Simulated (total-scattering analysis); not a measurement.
# Cooling Co₄₂Cr₃₀Fe₁₆Ni₁₂: from the melt to an amorphous solid

Here are three simulated samples of Co₄₂Cr₃₀Fe₁₆Ni₁₂ that differ in temperature. The method: classical molecular dynamics, 2NN MEAM potential (Wang, Kwon, Kim and Lee, npj Comput. Mater. 9, 60 (2023)). Each curve is an average over some 8 ps. The melt was made from a random start and cooled at 200 K/ps.

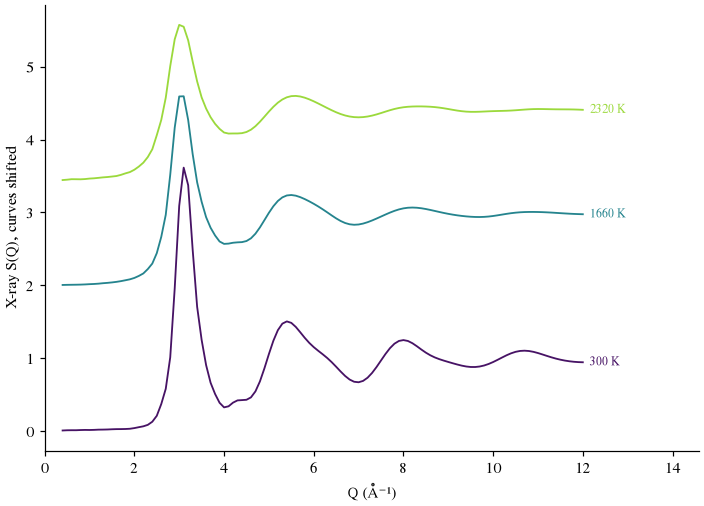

| temperature (K) | density (g/cm³) | highest peak of S(Q) (Å⁻¹) | S there |
| --- | --- | --- | --- |
| 300 | 7.94 | 3.12 | 3.63 |
| 1660 | 7.43 | 3.05 | 2.67 |
| 2320 | 7.06 | 3.04 | 2.18 |

On cooling from 2320 to 300 K the highest peak of S(Q) grows from 2.18 to 3.63: the colder the sample, the sharper its local order. The hottest sample is 11.1 % less dense than the coldest. At 300 K the atoms hardly diffuse any more, yet the curve still looks like a liquid's: broad waves and no sharp lines. That is what marks an amorphous solid. So fast a quench leaves no time for crystals; at ordinary rates they may well form.

Measured cost: 2.7 min on 1 thread of AMD EPYC 9R45 (Zen 5), shared host (LAMMPS, dynamics of 31168 steps in all, Cr118Fe63Co170Ni49, 400 atoms).
